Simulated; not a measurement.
# Ba2P (model structure): convergence and level of theory in optics

How far do the settings move the optical read-outs of Ba2P (model structure)? The cell was made here by substitution or stacking, whether or not such a phase is known.

Calculated with an electronic-structure code; DFT, PBE, plane-wave PAW, default files, scalar-relativistic, independent-particle optical response without local fields.

### Step 1. Starting point

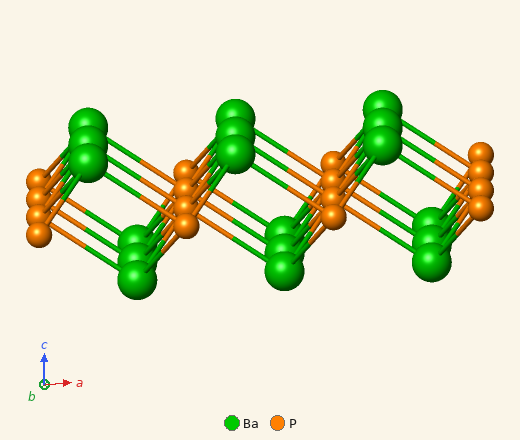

The starting structure, seen nearly edge on (barium green, phosphorus orange). 3×3×1 cells are drawn. Some periodic images of atoms are drawn too.

The cell holds 3 atoms: 2 Ba and 1 P. Its edges and angles: a = 4.290 Å, b = 4.290 Å, c = 30.186 Å, α = 90.0°, β = 90.0°, γ = 60.0°. All N replaced by P in a single layer of Ba2N. Vacuum lies along c. The height across the vacuum is the one that the program set for its solve, not the one typed.

### Step 2. Relaxation

The structure was built or cut out here, so it is relaxed before any spectrum is computed.

This step: DFT, PBE, plane-wave PAW, default files, scalar-relativistic, relaxation.

The input, input.yaml:

```yaml
crystal:
  lattice:
    - [4.28955808, 0.0, 0.0]
    - [2.14477904, 3.71486627, 0.0]
    - [0.0, 0.0, 18.9988205]
  atoms:
    - { symbol: Ba, position: [0.33333333, 0.33333333, 0.58402512] }
    - { symbol: Ba, position: [0.66666667, 0.66666667, 0.41597488] }
    - { symbol: P, position: [0.0, 0.0, 0.5] }
  periodic: [true, true, false]
kpoints:
  mp_grid: { grid: [7, 7, 1] }
scf:
  occupations: { method: fermi_dirac, width: 0.05 }
hamiltonian:
  xc: pbe
  pseudopotentials: { kind: paw }
output:
  forces: true
  stress: true
relax:
  f_tol: 0.02
  max_steps: 50
  cell: {}
```

Started as:

```sh
$ dft run input.yaml --threads 4 --pin off --max-ram 8192MiB --backend cpu --events-out ev --progress --plain --runs-dir out
```

Numbers of over 12 decimals in the logs are rounded to 6 here.

The program printed:

```text
[...]
F+E_penalty+E_count = -12656.88992580 eV   max|allowed force component| = 1.141e-2 eV/Å   (the final SCF, on the basis selected at the relaxed cell)
  cell:  # Å, volume = 557.5175 Å³
    - [4.618114, 0, 0]
    - [2.309057, 3.999404, 0]
    - [0, 0, 30.185513]
  atoms:
    - { symbol: Ba, position: [0.333333, 0.333333, 0.371069] }
    - { symbol: Ba, position: [0.666667, 0.666667, 0.258333] }
    - { symbol: P, position: [0, 0, 0.314701] }
[key lines of the parts left out:]
SCF converged after 7 iterations
Free energy (F): -12656.889926 eV
Fermi energy:    -2.717577 eV
P = ½ c Tr σ = 0.0082 N/m
```

Run time: 9 s. Hardware: 4 threads of Intel Xeon Platinum 8559C (Emerald Rapids), shared host; peak memory 0.85 GiB.

With the open boundary the program solves in a cell lengthened to 30.2 Å along the normal; volumes below are of that cell.

Step by step:

| step | energy less that of the first step (eV) | largest force component (eV/Å) | volume (Å³) |
| --- | --- | --- | --- |
| 1 | 0.0000 | 1.4529 | 481.01 |
| 2 | -0.3537 | 0.0201 | 491.00 |
| 3 | -0.3577 | 0.0132 | 491.89 |
| 4 | -0.4867 | 0.0591 | 540.50 |
| 5 | -0.4954 | 0.0328 | 555.52 |
| 6 | -0.4957 | 0.0115 | 557.52 |
| 7* | -0.4974 | 0.0114 | 557.52 |

Relaxation steps marked * repeat the geometry before them on a plane-wave basis chosen anew for their cell, so energy and pressure can jump there.

Forces are held to the 12 operations that the run works with; a distortion that breaks them can't arise in this run.

| cell as run | before | after | change |
| --- | --- | --- | --- |
| a (Å) | 4.290 | 4.618 | +7.7 % |
| b (Å) | 4.290 | 4.618 | +7.7 % |

The atoms that moved most (Å, along periodic axes as changes of fractional coordinates times the final cell, across vacuum about the mean position):

| atom | dx | dy | dz | length |
| --- | --- | --- | --- | --- |
| Ba1 | 0.000 | 0.000 | 0.105 | 0.105 |
| Ba2 | 0.000 | 0.000 | -0.105 | 0.105 |

Final coordinates:

```
Ba P
1.0
     4.61811    0.00000    0.00000
     2.30906    3.99940    0.00000
     0.00000    0.00000   30.18551
Ba P
2 1
Direct
  0.33333 0.33333 0.37107
  0.66667 0.66667 0.25833
  0.00000 0.00000 0.31470
```

The relaxation ends with a largest force component of 0.011 eV/Å.

### Step 3. Spectrum

The spectrum is a sum over vertical transitions between filled and empty bands at the fixed density, so many empty bands are needed.

This step: DFT, PBE, plane-wave PAW, default files, scalar-relativistic, independent-particle optical response without local fields.

The input, input.yaml:

```yaml
crystal:
  lattice:
    - [4.6181140627, 0.0, 0.0]
    - [2.3090570313, 3.9994040958, 0.0]
    - [0.0, 0.0, 18.4]
  atoms:
    - { symbol: Ba, position: [0.3333333333, 0.3333333333, 0.5924725693] }
    - { symbol: Ba, position: [0.6666666667, 0.6666666667, 0.4075274307] }
    - { symbol: P, position: [0.0, 0.0, 0.5] }
kpoints:
  mp_grid: { grid: [9, 9, 1] }
scf:
  occupations: { method: fermi_dirac, width: 0.05 }
hamiltonian:
  xc: pbe
  pseudopotentials: { kind: paw }
output:
  optics:
    e_range: [0, 15]
    de: 0.05
    sigma: 0.1
    drude_damping: 0.05
    nscf_kmesh: { grid: [15, 15, 1] }
    bands: { spectra_wanted_up_to: 15 }
```

The program printed:

```text
[...]
Crystal: 3 atoms, lattice volume = 339.843 Å³
Basis set: ecut = 420 eV, 6667 PW (Γ)
Bands: 17, of which v1, the nominal top of the filled ones, is band 13 counted from 1 (12 counted from 0)
[...]
k-points: 12 of 81
[...]
SCF 1 converged in 12 iterations: F = -12656.890253 eV  dr2 = 4.10e-12
[...]
SCF converged after 12 iterations
Free energy (F): -12656.890253 eV
[...]
Fermi energy:    1.180401 eV
[...]
(head of the table of spectra)
# intraband_term = drude
# n_periodic_directions = 3
# eps1_interband_at_0(xx yy zz xy xz yz) = 27.705465 27.705465 18.031419 0.000000 0.000000 -0.000000
# eps1_interband_at_0_completed(xx yy zz) = 27.710570 27.710570 18.036499
# k_sum = mesh_cells
# eps2_relative_error = 0.0010
# drude_weight_relative_error = 0.0066
# eps1_interband_at_0_relative_error = 0.0153
# f_sum_interband_n_eff(xx yy zz) = 23.303924 23.303924 23.846714
# f_sum_interband_n_eff_momentum_only(xx yy zz) = 21.600485 21.600485 22.089035
# fermi_ev = 1.175447
# fermi_mp_grid = 15 15 1
# fermi_mp_shift = 0 0 0
# occupation_method = fermi_dirac
# smearing_width_ev = 5e-2
# drude_damping_ev = 5e-2
# drude_plasma_energy_squared_ev2(xx yy zz xy xz yz) = 2.106788 2.106788 0.000621 -0.000000 0.000000 -0.000000
# drude_plasma_energy_ev(xx yy zz) = 1.451478 1.451478 0.024914
# f_sum_intraband_n_eff(xx yy zz) = 0.519259 0.519259 0.000153
# f_sum_n_eff(xx yy zz) = 23.823183 23.823183 23.846867 of n_electrons = 25.000000
```

Run time: 1.7 min. Hardware: 4 threads; peak memory 2.2 GiB.

Read-outs, printed or worked out from the files:

```
strongest absorbance peak                           : 14.63 eV
peak absorbance                                     : 11.90 %
bands summed                                        : 95
spectra valid up to                                 : 16.85 eV
program's estimate of the k-sum error in Im epsilon : 0.1 %
electrons in the f-sum                              : 23.82
```

The absorbance of the free sheet, E ∥ x or y has structure finer than the step of the table below, so its rows give means over 1 eV, whole bins alone (the curve runs from 0.3 to 15 eV). Peaks (eV: height): 3.0: 9.30, 3.9: 8.95, 5.2: 7.43, 5.5: 9.07, 6.2: 11.2, 14.7: 11.9.

The absorbance of the free sheet, E ∥ x or y by photon energy; means over each step:

| photon energy (eV) | absorbance of the free sheet, E ∥ x or y (%) |
| --- | --- |
| 1 | 0.784 |
| 2 | 4.68 |
| 3 | 8.16 |
| 4 | 6.79 |
| 5 | 6.47 |
| 6 | 8.26 |
| 7 | 4.44 |
| 8 | 3.09 |
| 9 | 2.32 |
| 10 | 1.63 |
| 11 | 1.59 |
| 12 | 2.25 |
| 13 | 1.83 |
| 14 | 5.87 |

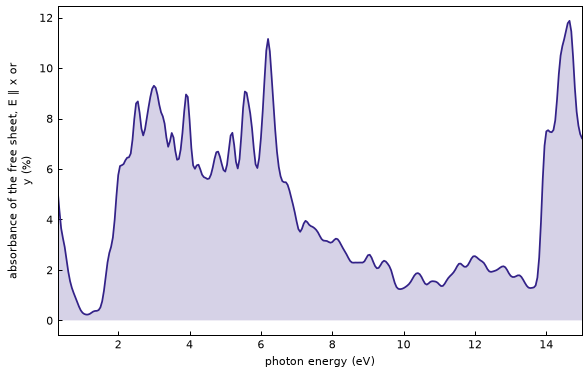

Absorbance of the free sheet, E ∥ x or y, plotted against photon energy.

### Step 4. Spin-orbit coupling

Spin-orbit coupling splits p, d and f bands, most on heavy atoms, and doubles the states to solve for.

This step: DFT, PBE, plane-wave PAW, default files, with spin-orbit coupling, independent-particle optical response without local fields.

Changes to input.yaml since step 3:

```diff
@@ -15,3 +15,6 @@
   xc: pbe
-  pseudopotentials: { kind: paw }
+  pseudopotentials: { kind: paw_fr }
+magnetization:
+  noncollinear: true
+  spin_orbit: true
 output:
```

The program printed:

```text
Engine: dft, x86_64-unknown-linux-gnu
Pseudopotentials: kind: paw_fr
Pseudopotential: Ba, paw_fr, valence charge 10, recommended cutoff 420 eV (normal), Ba.paw#standard-fr
Pseudopotential: P, paw_fr, valence charge 5, recommended cutoff 420 eV (normal), P.paw#standard-fr
Functional definition: PBE
  parameter kappa = 0.804
  parameter beta = 0.066725
  exchange = pbe_x(kappa = kappa, mu = beta*pi^2/3)
  correlation = pbe_c(beta = beta)
non-collinear run that drives no moment, with spin-orbit: no starting moment large enough to seed its density (crystal.atoms[].spin), no starting occupations that ask for one, no magnetisation constraint and no magnetic field, so the semilocal B_xc is pinned to zero
Crystal: 3 atoms, lattice volume = 339.843 Å³
Basis set: ecut = 420 eV, 6667 PW (Γ)
Bands: 34, of which v1, the nominal top of the filled ones, is band 25 counted from 1 (24 counted from 0)
Symmetry: 12 space group operations + 12 with time reversal
Magnetic group: BNS 164.86 (UNI 1316), of the structure as read, at distance tolerance 7.0e-5 Å
k-points: 12 of 81
Projection manifold: j_resolved (fully-relativistic pseudo-atomic orbitals)
Non-local potential: Ba, projectors of the file, l = 0: 3, l = 1: 4, l = 2: 4, l = 3: 4
Non-local potential: P, projectors of the file, l = 0: 2, l = 1: 4, l = 2: 4
PAW form: soft (Blöchl's): semilocal exchange-correlation on the pseudo side does not see the compensation charge
PAW one-centre angular grid: Ba, 194 points (default); XC on 64 Gauss nodes
PAW one-centre angular grid: P, 110 points (default); XC on 64 Gauss nodes
Initial density: superposition of atomic densities (neutral atoms: chi_scale 0, normalization atom)
Initial wavefunctions: pseudopotential atomic-orbital guess
Functional: x = pbe(κ = 0.804, μ = 0.219515), c = pbe(β = 0.066725)
SCF iter   1: F=—  HF=-12669.577552 eV  |F-HF|=—  |Δ(HF+E_count)|=         —  Δρ=2.17e-2  dr2=1.25e1  dr2_m=0.00e0 (ungated)  ethr=3.10e-3  |M|=0.00e0 ∫|m|=0.00e0 μB  |m|>n=0.0e0 m-floor=0.0e0 τ_xc=0.0e0  β_m=1.00  ⟨swp⟩=14.7  Hψ=1621  notcnv=0
preconditioner: auto → LDOS  [metal: Δε(μ)=0.111 eV  Ē_g=4.667 eV  σ=0.050 eV  W_gap=0.47  n_scr=40 (ndim 8)  ℏωp=5.3 eV  f_vac=0.487  D(μ)=2.66/eV (n_scr^D=6)  β→1.0]
spin=Noncollinear: LDOS preconditioning applied to the charge; magnetization (m_x, m_y, m_z) channels mix plain (no charge-response kernel on spin).
SCF iter   2: F=—  HF=-12667.673243 eV  |F-HF|=—  |Δ(HF+E_count)|=    1.90e0  Δρ=2.75e-2  dr2=1.30e1  dr2_m=0.00e0 (ungated)  ethr=3.10e-3  |M|=0.00e0 ∫|m|=0.00e0 μB  |m|>n=0.0e0 m-floor=0.0e0 τ_xc=0.0e0  β_m=0.62  ⟨swp⟩=11.5  Hψ=1125  notcnv=0  defer=12
SCF iter   3: F=—  HF=-12666.358827 eV  |F-HF|=—  |Δ(HF+E_count)|=    1.31e0  Δρ=5.74e-3  dr2=2.84e-1  dr2_m=0.00e0 (ungated)  ethr=3.10e-3  |M|=0.00e0 ∫|m|=0.00e0 μB  |m|>n=0.0e0 m-floor=0.0e0 τ_xc=0.0e0  β_m=0.87  ⟨swp⟩=9.2  Hψ=908  notcnv=0  defer=8
SCF iter   4: F=—  HF=-12666.505631 eV  |F-HF|=—  |Δ(HF+E_count)|=   1.47e-1  Δρ=2.88e-3  dr2=5.05e-1  dr2_m=0.00e0 (ungated)  ethr=1.14e-3  |M|=0.00e0 ∫|m|=0.00e0 μB  |m|>n=0.0e0 m-floor=0.0e0 τ_xc=0.0e0  β_m=0.77  ⟨swp⟩=7.4  Hψ=617  notcnv=0  defer=2
SCF iter   5: F=—  HF=-12666.477163 eV  |F-HF|=—  |Δ(HF+E_count)|=   2.85e-2  Δρ=2.44e-3  dr2=3.82e-1  dr2_m=0.00e0 (ungated)  ethr=1.14e-3  |M|=0.00e0 ∫|m|=0.00e0 μB  |m|>n=0.0e0 m-floor=0.0e0 τ_xc=0.0e0  β_m=0.88  ⟨swp⟩=3.8  Hψ=289  notcnv=0
SCF iter   6: F=—  HF=-12666.423683 eV  |F-HF|=—  |Δ(HF+E_count)|=   5.35e-2  Δρ=1.03e-3  dr2=7.17e-2  dr2_m=0.00e0 (ungated)  ethr=1.14e-3  |M|=0.00e0 ∫|m|=0.00e0 μB  |m|>n=0.0e0 m-floor=0.0e0 τ_xc=0.0e0  β_m=0.76  ⟨swp⟩=4.2  Hψ=309  notcnv=0
SCF iter   7: F=—  HF=-12666.416849 eV  |F-HF|=—  |Δ(HF+E_count)|=   6.83e-3  Δρ=5.66e-4  dr2=1.53e-2  dr2_m=0.00e0 (ungated)  ethr=2.87e-4  |M|=0.00e0 ∫|m|=0.00e0 μB  |m|>n=0.0e0 m-floor=0.0e0 τ_xc=0.0e0  β_m=0.88  ⟨swp⟩=3.7  Hψ=324  notcnv=0
SCF iter   8: F=—  HF=-12666.418892 eV  |F-HF|=—  |Δ(HF+E_count)|=   2.04e-3  Δρ=6.85e-4  dr2=1.81e-2  dr2_m=0.00e0 (ungated)  ethr=6.12e-5  |M|=0.00e0 ∫|m|=0.00e0 μB  |m|>n=0.0e0 m-floor=0.0e0 τ_xc=0.0e0  β_m=0.83  ⟨swp⟩=4.1  Hψ=389  notcnv=0  defer=2
SCF iter   9: F=—  HF=-12666.416796 eV  |F-HF|=—  |Δ(HF+E_count)|=   2.10e-3  Δρ=2.70e-4  dr2=2.73e-3  dr2_m=0.00e0 (ungated)  ethr=6.12e-5  |M|=0.00e0 ∫|m|=0.00e0 μB  |m|>n=0.0e0 m-floor=0.0e0 τ_xc=0.0e0  β_m=0.83  ⟨swp⟩=1.5  Hψ=250  notcnv=0
SCF iter  10: F=—  HF=-12666.416463 eV  |F-HF|=—  |Δ(HF+E_count)|=   3.33e-4  Δρ=7.52e-5  dr2=1.24e-4  dr2_m=0.00e0 (ungated)  ethr=1.09e-5  |M|=0.00e0 ∫|m|=0.00e0 μB  |m|>n=0.0e0 m-floor=0.0e0 τ_xc=0.0e0  β_m=0.91  ⟨swp⟩=2.4  Hψ=251  notcnv=0
SCF iter  11: F=—  HF=-12666.416457 eV  |F-HF|=—  |Δ(HF+E_count)|=   5.98e-6  Δρ=1.83e-5  dr2=1.00e-5  dr2_m=0.00e0 (ungated)  ethr=4.98e-7  |M|=0.00e0 ∫|m|=0.00e0 μB  |m|>n=0.0e0 m-floor=0.0e0 τ_xc=0.0e0  β_m=0.96  ⟨swp⟩=2.4  Hψ=286  notcnv=0
SCF iter  12: F=—  HF=-12666.416455 eV  |F-HF|=—  |Δ(HF+E_count)|=   1.54e-6  Δρ=5.07e-6  dr2=6.33e-7  dr2_m=0.00e0 (ungated)  ethr=4.00e-8  |M|=0.00e0 ∫|m|=0.00e0 μB  |m|>n=0.0e0 m-floor=0.0e0 τ_xc=0.0e0  β_m=0.98  ⟨swp⟩=3.3  Hψ=383  notcnv=0
SCF iter  13: F=—  HF=-12666.416463 eV  |F-HF|=—  |Δ(HF+E_count)|=   7.85e-6  Δρ=1.17e-6  dr2=1.41e-8  dr2_m=0.00e0 (ungated)  ethr=2.53e-9  |M|=0.00e0 ∫|m|=0.00e0 μB  |m|>n=0.0e0 m-floor=0.0e0 τ_xc=0.0e0  β_m=0.99  ⟨swp⟩=2.8  Hψ=344  notcnv=0
SCF iter  14: F=—  HF=-12666.416463 eV  |F-HF|=—  |Δ(HF+E_count)|=   7.35e-9  Δρ=3.57e-7  dr2=9.73e-10  dr2_m=0.00e0 (ungated)  ethr=5.65e-11  |M|=0.00e0 ∫|m|=0.00e0 μB  |m|>n=0.0e0 m-floor=0.0e0 τ_xc=0.0e0  β_m=0.99  ⟨swp⟩=2.6  Hψ=328  notcnv=0
SCF iter  15: F=—  HF=-12666.416463 eV  |F-HF|=—  |Δ(HF+E_count)|=   1.41e-9  Δρ=1.38e-7  dr2=1.52e-10  dr2_m=0.00e0 (ungated)  ethr=3.89e-12  |M|=0.00e0 ∫|m|=0.00e0 μB  |m|>n=0.0e0 m-floor=0.0e0 τ_xc=0.0e0  β_m=0.94  ⟨swp⟩=3.3  Hψ=384  notcnv=0
SCF iter  16: F=-12666.416463 eV  HF=-12666.416463 eV  |F-HF|=9.09e-12  |Δ(HF+E_count)|=  8.00e-11  Δρ=3.79e-8  dr2=7.94e-12  dr2_m=0.00e0 (ungated)  ethr=1.00e-12  |M|=0.00e0 ∫|m|=0.00e0 μB  |m|>n=0.0e0 m-floor=0.0e0 τ_xc=0.0e0  ⟨swp⟩=9.8  Hψ=1262  notcnv=0
SCF 1 converged in 16 iterations: F = -12666.416463 eV  dr2 = 7.94e-12
[...]
NSCF: frozen V_eff on 27 k-points
```

Wall time 25 min (4 threads); peak memory 5.6 GiB.

The run was cut off at the time limit after its SCF cycle had converged; no result of it is taken.

### Step 5. Functional r2SCAN

Against the failed run before it, this one has the functional, the potentials and spin-orbit coupling changed.

One rung up from the GGA: a meta-GGA.

This step: DFT, r2SCAN, plane-wave PAW, default files, scalar-relativistic, independent-particle optical response without local fields.

Changes to input.yaml since step 4:

```diff
@@ -14,7 +14,4 @@
 hamiltonian:
-  xc: pbe
-  pseudopotentials: { kind: paw_fr }
-magnetization:
-  noncollinear: true
-  spin_orbit: true
+  xc: r2scan
+  pseudopotentials: { kind: paw }
 output:
```

Total energies of two functionals don't compare. The cutoff isn't typed and follows the default for these files.

The program printed:

```text
[...]
Crystal: 3 atoms, lattice volume = 339.843 Å³
Basis set: ecut = 500 eV, 8725 PW (Γ), exchange–correlation on 144×144×540 points (64 copies of the dense FFT grid, shifted against one another)
Bands: 17, of which v1, the nominal top of the filled ones, is band 13 counted from 1 (12 counted from 0)
[...]
k-points: 12 of 81
[...]
SCF 1 converged in 13 iterations: F = -12690.609207 eV  dr2 = 7.32e-12
[...]
SCF converged after 13 iterations
Free energy (F): -12690.609207 eV
[...]
Fermi energy:    1.153760 eV
[...]
(head of the table of spectra)
# intraband_term = drude
# n_periodic_directions = 3
[...]
# eps1_interband_at_0_completed(xx yy zz) = 23.143004 23.143004 17.405590
# k_sum = mesh_cells
# eps2_relative_error = 0.0024
# drude_weight_relative_error = 0.0181
# eps1_interband_at_0_relative_error = 0.0233
# f_sum_interband_n_eff(xx yy zz) = 24.587302 24.587302 25.172759
# f_sum_interband_n_eff_momentum_only(xx yy zz) = 20.601873 20.601873 21.045437
# fermi_ev = 1.147845
# fermi_mp_grid = 15 15 1
# fermi_mp_shift = 0 0 0
# occupation_method = fermi_dirac
# smearing_width_ev = 5e-2
# drude_damping_ev = 5e-2
[...]
# drude_plasma_energy_ev(xx yy zz) = 1.513863 1.513863 0.017618
# f_sum_intraband_n_eff(xx yy zz) = 0.564854 0.564854 0.000076
# f_sum_n_eff(xx yy zz) = 25.152156 25.152156 25.172836 of n_electrons = 25.000000
```

The job ended after 2.9 min (4 threads; peak memory 2.8 GiB).

This step gave:

* strongest absorbance peak: 6.710 eV
* peak absorbance: 10.35 %
* spectra valid up to: 18.12 eV
* program's estimate of the k-sum error in Im epsilon: 0.24 %
* electrons in the f-sum: 25.15

The absorbance of the free sheet has structure finer than the step of the table below, so its rows give means over 1 eV, whole bins alone (the curve runs from 0.3 to 15 eV). Peaks (eV: height): base run 3.0: 9.30, 3.9: 8.95, 5.2: 7.43, 5.5: 9.07, 6.2: 11.2, 14.7: 11.9; functional r2SCAN 2.8: 8.36, 3.1: 9.82, 4.3: 8.88, 5.7: 7.43, 6.1: 9.25, 6.7: 10.3, 14.8: 8.04.

The runs together. The absorbance of the free sheet by photon energy; means over each step:

| photon energy (eV) | base run (%) | functional r2SCAN (%) |
| --- | --- | --- |
| 1 | 0.784 | 0.805 |
| 2 | 4.68 | 2.80 |
| 3 | 8.16 | 7.90 |
| 4 | 6.79 | 6.86 |
| 5 | 6.47 | 6.11 |
| 6 | 8.26 | 7.56 |
| 7 | 4.44 | 6.89 |
| 8 | 3.09 | 3.91 |
| 9 | 2.32 | 2.83 |
| 10 | 1.63 | 2.34 |
| 11 | 1.59 | 1.54 |
| 12 | 2.25 | 2.03 |
| 13 | 1.83 | 2.41 |
| 14 | 5.87 | 1.61 |

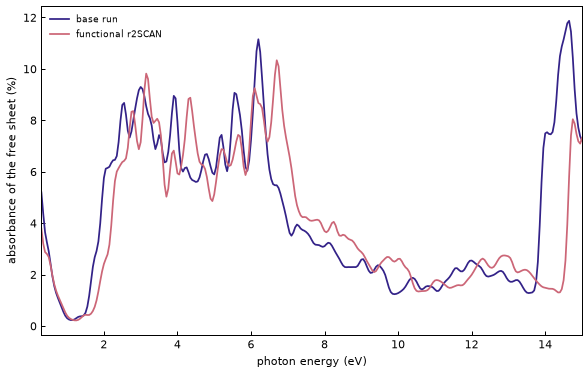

Absorbance of the free sheet against photon energy.

Against step 3 (now r2SCAN and cutoff 500 eV), the peak absorbance goes from 11.9 % to 10.4 %.

(Part 1 of 2 ends here.)

[Logs are printed without paths, hosts, clocks, repeated set-up lines and the standing remarks that a program may print on its own settings, such as how far it seeks lower states.]

[Hosts, paths, dates, database ids (printed as entryN), source tags and the programs' standing remarks are cut or masked in the printed files.]
